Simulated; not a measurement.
# ε₂ of Ba₂ZnP₂ by r²SCAN, PBE and LDA

Ba₂ZnP₂, orthorhombic, space group Ibam (No. 72), a = 6.756 Å, b = 13.108 Å and c = 6.385 Å. The same cell was run with r²SCAN, PBE and LDA on 6 × 6 × 6 k-points, from independent transitions between the bands. The plot shows ε₂ for a field along the crystal's 6.38 Å period.

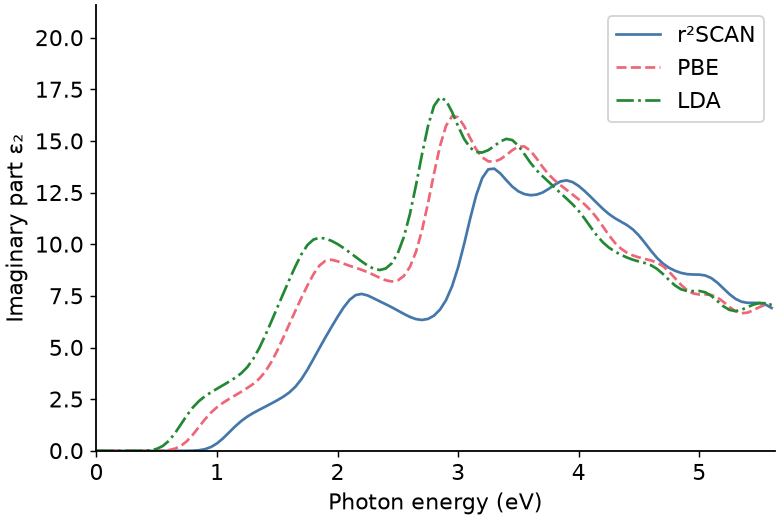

| functional | smallest vertical gap (eV) | ε∞, field along the crystal's 6.38 Å period |
| --- | --- | --- |
| r²SCAN | 1.04 | 10.16 |
| PBE | 0.80 | 12.21 |
| LDA | 0.67 | 13.44 |

r²SCAN opens the widest vertical gap, 1.04 eV, 0.37 eV more than LDA, and has the lowest ε∞. Small bumps can be left over from the k-mesh. Excitons are missing, so measured absorption is stronger near its onset. Local fields are left out. All of these functionals as a rule give too small a gap.

Unless a measurement is named, the values are calculated.

Wall times of the underlying runs (SCF and optical response, Ba2ZnP2, 10 atoms, k-mesh 5×5×5, dense mesh 6×6×6), all on 4 threads of Intel Xeon 6975P-C (Granite Rapids), shared host:

| level | cutoff | wall time |
| --- | --- | --- |
| PBE | 420 eV | 4.9 min |
| LDA | 420 eV | 5 min |
| r2SCAN | 500 eV | 4.7 min |
